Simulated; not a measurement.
# SiNH₃ (triplet): inputs that go wrong at distance N1–H4 along a hydrogen transfer = 1.223 Å

1 input is run for SiNH₃ (triplet) as typed; the log has to tell whether the result can be used and what must change.

Method: the settings change from run to run; program: unnamed code, Gaussian basis.

8 further runs of the same task are left out: 2 for a mislabelled method, 3 that didn't finish, 3 set aside as unsound or not needed.

### 1 What is computed

The geometry derives from fragments relaxed apart (PBE0/def2-TZVP) and kept rigid, so it is no stationary point. A hydrogen atom is moved between rigid fragments.

5 atoms, charge 0, spin multiplicity 3.

Atoms are counted from 1 here; the program's logs count them from 0.

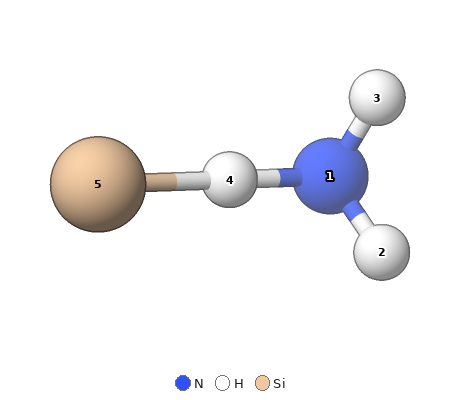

The structure; nitrogen blue, hydrogen white, silicon light orange; atoms are numbered from 1 in the order of the file.

### 2 Input 1

in.yaml

```yaml
crystal:
  periodic: [false, false, false]
  atoms:
    - {symbol: N, position_ang: [-1.770161, -0.012635, -0.019666]}
    - {symbol: H, position_ang: [-2.067441, 0.955198, -0.019665]}
    - {symbol: H, position_ang: [-2.067440, -0.414934, 0.860594]}
    - {symbol: H, position_ang: [-0.547161, -0.012635, -0.019666]}
    - {symbol: Si, position_ang: [1.050839, -0.012634, -0.019666]}
basis:
  gaussian: {orbitals: 6-31G}
magnetization: {spin_polarized: false, initial_magnetization: 2}
hamiltonian: {pseudopotentials: {relativity: none}}
correlation: {method: mp2, frozen_orbitals: {"N": 9}}
```

Run with:

```bash
> dft run in.yaml --threads 1 --pin off --events-out ev --progress --plain --max-ram 2393MiB
```

The log of the run:

```text
Functional definition: HF
  name "HF"
  cite "Fock, Z. Phys. 61, 126 (1930) doi:10.1007/BF01340294"
  parent pbe
  exchange = exact_x
  correlation = 0
Error: "frozen_orbitals" has no count for H
```

It took 0.03 s on 1 thread of Arm Neoverse V1, shared host.

Diagnosis: The run was refused. The frozen-orbital counts are incomplete or too large. Cure: leave frozen_orbitals out, or give each element a count that its core has.

### 3 Summary

| input | level | ended | cause | time |
| --- | --- | --- | --- | --- |
| 1 | MP2 on ROHF/6-31G | refused | the frozen-orbital counts are incomplete or too large | 0.03 s |

1 refused.
